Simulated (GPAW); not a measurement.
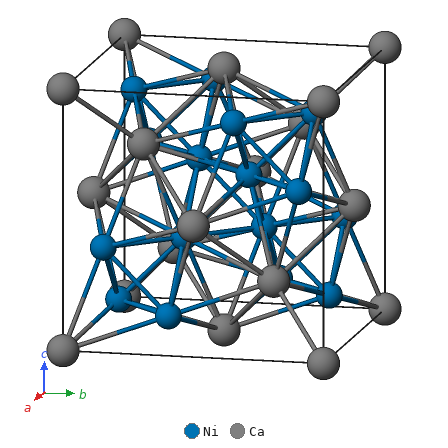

System: CaNi₂, space group Fd-3m (No. 227). The picture shows the conventional cell.

Input of the run:
```
from ase.calculators.mixing import SumCalculator
from ase.eos import EquationOfState
from ase.io import Trajectory, read
from ase.units import GPa
from dftd3.ase import DFTD3
from gpaw import GPAW, PW, setup_paths

setup_paths.insert(0, '.')

atoms = read('POSCAR')
atoms.set_initial_magnetic_moments([1.0, 1.0, 1.0, 1.0, 0.0, 0.0])

traj = Trajectory('eos.traj', 'w')
volumes, energies = [], []
for x in [0.94, 0.96, 0.98, 1.0, 1.02, 1.04, 1.06]:
    a = atoms.copy()
    a.set_cell(atoms.cell * x**(1 / 3), scale_atoms=True)
    calc = GPAW(mode=PW(600),
                xc='PBEsol',
                kpts={'size': (4, 4, 4), 'gamma': True},
                occupations={'name': 'fermi-dirac', 'width': 0.05},
                nbands=69,
                convergence={'density': 1e-05, 'energy': 1e-05},
                maxiter=150,
                txt=f'eos-{x:.2f}.txt')
    a.calc = SumCalculator([calc, DFTD3(method='pbesol', damping='d3bj')])
    energies.append(a.get_potential_energy())
    volumes.append(a.get_volume())
    p = -a.get_stress()[:3].mean() / GPa
    calc.write(f'eos-{x:.2f}.gpw')
    traj.write(a)
    print(f'{x:.2f} {volumes[-1]:10.4f} A^3 {energies[-1]:14.6f} eV {p:9.3f} GPa', flush=True)

v0, e0, B = EquationOfState(volumes, energies, eos='birchmurnaghan').fit()
print(f'V0 = {v0:.4f} A^3, E0 = {e0:.6f} eV, B0 = {B / GPa:.2f} GPa')
```

Run as:
```bash
gpaw-setup -f PBEsol Ca Ni
OMP_NUM_THREADS=1 python run.py
```

Calculation (GPAW 26.7.0): PAW DFT in plane waves, on a grid or in atomic orbitals, collinear spins; energies at scaled volumes of the given cell, shape and fractions fixed, counted from the fit's minimum, third-order Birch-Murnaghan fit. Level: PBEsol with D3(BJ), collinear spin.

k mesh 4×4×4; occupations Fermi–Dirac; smearing width 0.05 eV; potentials PAW data sets made by gpaw setup for the functional; wave cutoff 600 eV; program settings basis pw.

Predict the energy and pressure against volume. The volume takes the values 14.17, 14.47, 14.77, 15.07, 15.37, 15.68, 15.98 Å³/atom.

A third-order Birch–Murnaghan fit gives V0 = 14.20 Å³/atom, B0 = 118 GPa and B′ = 4.3. The energy rises from 0.02 meV/atom at volume 14.17 Å³/atom to 66.47 meV/atom at 15.98 Å³/atom. The pressure falls from 0.26 GPa at volume 14.17 Å³/atom to −10.83 GPa at 15.98 Å³/atom, and changes sign near 14.20 Å³/atom.

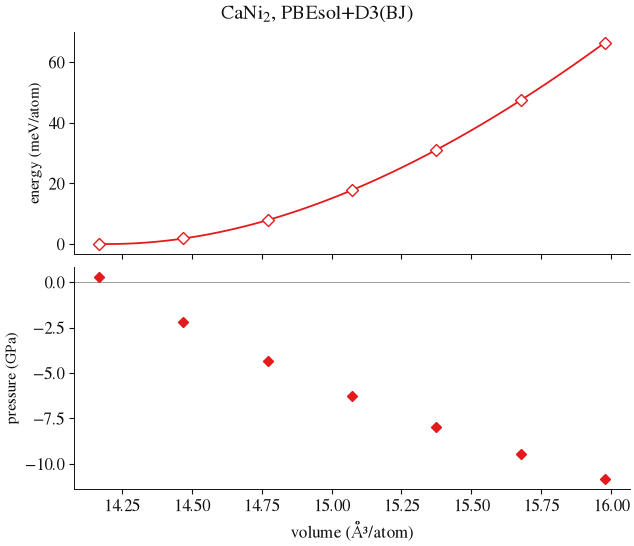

Caveats: coarse k mesh; the fit and the printed pressures don't fully agree, or the minimum lies near the end of the range.

The PBEsol+D3(BJ) equation of state behind this (6 atoms in its input) took 9.5 min of wall time on one thread of Intel Xeon Platinum 8488C (Sapphire Rapids). The host was shared with other jobs, which can slow a run.
